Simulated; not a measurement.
Run report: La$_{24}$O$_{35}$ (charge +2), single-point calculation (part 1 of 4)

The run: single-point calculation of La$_{24}$O$_{35}$ (defect cell, 59 atoms in the cell, total charge +2). Method and program: DFT PBE, scalar-relativistic, plane waves, PAW, spin-polarised.

The structure derives from an entry of the Crystallography Open Database.

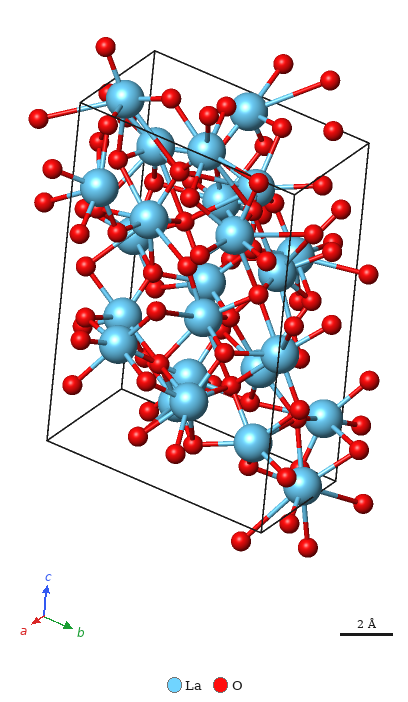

Figure 1. The structure as given in the input (ball-and-stick view of the cell of the calculation, seen slightly off an axis; bonded neighbours outside the cell are drawn too). An atom can appear more than once, as a periodic image.

**Input**
```yaml
crystal:
  lattice:
    - [-5.895, 3.40348, -6.12]
    - [5.895, -3.40348, -6.12]
    - [-5.895, -10.21044, 6.12]
  atoms:
    - { symbol: La, position: [0.9083573686, 0.7217561898, 0.7900758154], spin: 0.5 }
    - { symbol: La, position: [0.3542829412, 0.156346995, 0.813445278] }
    - { symbol: La, position: [0.0764275012, 0.3895804602, 0.6725437627] }
    - { symbol: La, position: [0.5523101518, 0.8184022974, 0.6515423055] }
    - { symbol: La, position: [0.1772085877, 0.0421290463, 0.4916369745] }
    - { symbol: La, position: [0.7234084384, 0.5597309253, 0.4740461179] }
    - { symbol: La, position: [0.350240253, 0.7200338062, 0.309696864] }
    - { symbol: La, position: [0.8827924648, 0.2400322395, 0.3321510093] }
    - { symbol: La, position: [0.5049884139, 0.4132526148, 0.148847585] }
    - { symbol: La, position: [0.0516586295, 0.9350714908, 0.1749902849] }
    - { symbol: La, position: [0.6913532778, 0.1037005576, -0.0091399542] }
    - { symbol: La, position: [0.2273151028, 0.5182620162, -0.0038472778] }
    - { symbol: La, position: [0.4421545607, 0.6503312444, 0.8379840076] }
    - { symbol: La, position: [0.9658595992, 0.1125382635, 0.7737719771], spin: 0.5 }
    - { symbol: La, position: [0.5636422782, 0.2242841422, 0.6481464] }
    - { symbol: La, position: [0.1391041045, 0.7633140619, 0.6224000195] }
    - { symbol: La, position: [0.7647789213, 0.9311366925, 0.473335453] }
    - { symbol: La, position: [0.2806786952, 0.4208553168, 0.4726069268] }
    - { symbol: La, position: [0.902888969, 0.5879651519, 0.260653351] }
    - { symbol: La, position: [0.4776767072, 0.1226520761, 0.3193986412] }
    - { symbol: La, position: [0.1009766958, 0.32945343, 0.1374592046] }
    - { symbol: La, position: [0.648681611, 0.8145761455, 0.1618207832] }
    - { symbol: La, position: [0.262330914, 0.9351266276, 0.0077169421] }
    - { symbol: La, position: [0.8254379326, 0.5326714606, -0.0256109272] }
    - { symbol: O, position: [0.3079415153, 0.4089170972, 0.8500843606] }
    - { symbol: O, position: [0.173805731, 0.6564954265, 0.754845538] }
    - { symbol: O, position: [0.5406505315, 0.0509051863, 0.7744290269] }
    - { symbol: O, position: [0.2987350128, 0.3019436031, 0.6226133514] }
    - { symbol: O, position: [0.796998477, 0.8197061731, 0.6242181489] }
    - { symbol: O, position: [0.5124825147, 0.9455380109, 0.4257025017] }
    - { symbol: O, position: [1.0828165323, 0.4451606597, 0.3091596788] }
    - { symbol: O, position: [0.6043017231, 0.6774482944, 0.2864810822] }
    - { symbol: O, position: [0.2744071617, 0.1757355084, 0.1818410961] }
    - { symbol: O, position: [0.8465126074, 0.3578568267, 0.0859083289] }
    - { symbol: O, position: [0.0843112519, 0.6076727151, 0.1393524379] }
    - { symbol: O, position: [0.8151214856, 0.0448008673, 0.8670172148] }
    - { symbol: O, position: [0.027598094, 0.5419305188, 0.8702835658] }
    - { symbol: O, position: [1.1138507717, 0.9400534773, 0.8043672864] }
    - { symbol: O, position: [0.1063345706, 0.0881778243, 0.6515850755] }
    - { symbol: O, position: [0.0363533689, 0.4444827045, 0.5095662065] }
    - { symbol: O, position: [0.7920653205, 1.1592021764, 0.6269849135] }
    - { symbol: O, position: [0.4126003886, 0.217554748, 0.4657932968] }
    - { symbol: O, position: [0.9334902274, 0.7349600786, 0.4499059745] }
    - { symbol: O, position: [0.7182948333, 1.0307728162, 0.3291374791] }
    - { symbol: O, position: [0.8061799358, 0.028959729, 0.1424361875] }
    - { symbol: O, position: [0.6533758995, 0.5482793017, 0.0845905537] }
    - { symbol: O, position: [0.012221024, 0.838431131, -0.006747149], spin: 0.5 }
    - { symbol: O, position: [0.4459387295, 0.9497479439, 0.9289321496] }
    - { symbol: O, position: [0.6292033412, 0.360298201, 0.8374199957] }
    - { symbol: O, position: [0.3643491027, 0.6360308446, 0.6426030649] }
    - { symbol: O, position: [0.6735673883, 0.7190219593, 0.8250827174] }
    - { symbol: O, position: [0.3452149927, -0.0802067204, 0.5639654495] }
    - { symbol: O, position: [0.8133146482, 0.4936155543, 0.6218022464] }
    - { symbol: O, position: [0.4684241274, 0.5992138339, 0.4466434935] }
    - { symbol: O, position: [0.0899810061, 0.1345297049, 0.3476101435] }
    - { symbol: O, position: [0.6892207861, 0.373122369, 0.2808485443] }
    - { symbol: O, position: [0.3108649407, 0.8953072368, 0.204118236] }
    - { symbol: O, position: [0.9732173862, 0.1250444419, -0.0370242114], spin: 0.5 }
    - { symbol: O, position: [0.4041987743, 0.7287392913, 0.0325359967] }
magnetization:
  spin_polarized: true
total_charge: 2
basis:
  ecutwfc: 420
  fft_grid_basis: typed
kpoints:
  mp_grid: { grid: [2, 2, 2] }
hamiltonian:
  xc: pbe
  pseudopotentials: { kind: paw }
scf:
  occupations: { method: gaussian, width: 0.05 }
output:
  forces: true
  stress: false
  eigenvalues: true
  bader: true
  write_density: true
  volumetric_format: npy
  populations: true
```

Launch command:
```bash
dft run input.yaml --threads 8 --pin off --max-ram 16384MiB --backend cpu --events-out ev --progress --plain --runs-dir out
```

**Log**
```
La: projections on atomic orbitals take those of the free atom [Kr 4d10] 4f0 5s2 5p6 5d1 6s2, of charge +0.00 (hamiltonian.pseudopotentials.projection_atoms); the dataset's partial waves leave at most 1.9e-5 of an orbital's norm unspanned inside its sphere
Engine: dft, x86_64-unknown-linux-gnu
Pseudopotentials: kind: paw
Pseudopotential: La, paw, valence charge 11, recommended cutoff 420 eV (normal), La.paw
Pseudopotential: O, paw, valence charge 6, recommended cutoff 420 eV (normal), O.paw
Functional definition: PBE
  parameter kappa = 0.804
  parameter beta = 0.06672455060314922
  exchange = pbe_x(kappa = kappa, mu = beta*pi^2/3)
  correlation = pbe_c(beta = beta)
Crystal: 59 atoms, lattice volume = 982.310 Å³
Basis set: ecut = 420 eV, 19233 PW (Γ), exchange–correlation on 128×128×180 points (8 copies of the dense FFT grid, shifted against one another)
Bands: 296, of which v1, the nominal top of the filled ones, is band 236 counted from 1 (235 counted from 0)
Symmetry: 1 space group operations
Space group: P1 (ITA 1), of the structure as read, at distance tolerance 9.9e-5 Å
Magnetic group: BNS 1.1 (UNI 1), of the structure as read, at distance tolerance 9.9e-5 Å
k-points: 8
Non-local potential: La, projectors of the file, l = 0: 3, l = 1: 2, l = 2: 2, l = 3: 3
Non-local potential: O, projectors of the file, l = 0: 2, l = 1: 2, l = 2: 1
PAW form: soft (Blöchl's): semilocal exchange-correlation on the pseudo side does not see the compensation charge
PAW one-centre angular grid: La, 590 points (default); XC on 64 Gauss nodes
PAW one-centre angular grid: O, 110 points (default); XC on 64 Gauss nodes
Initial density: superposition of atomic densities (chi_scale 0.1, normalization cell, long waves kept (reshape's long-wave potential 0.79 eV rms))
Starting moments: Σ|m| = 2 μB on 4 of 59 sites
Initial wavefunctions: pseudopotential atomic-orbital guess
Functional: x = pbe(κ = 0.804, μ = 0.2195149727645171), c = pbe(β = 0.06672455060314922)
```

Run time: the run behind this (59 atoms in its input) took 5.1 min of wall time on 8 threads of Intel Xeon Platinum 8175M (Skylake/Cascade Lake), with a peak memory of 12 GiB. The host was shared, and the program was a development build.
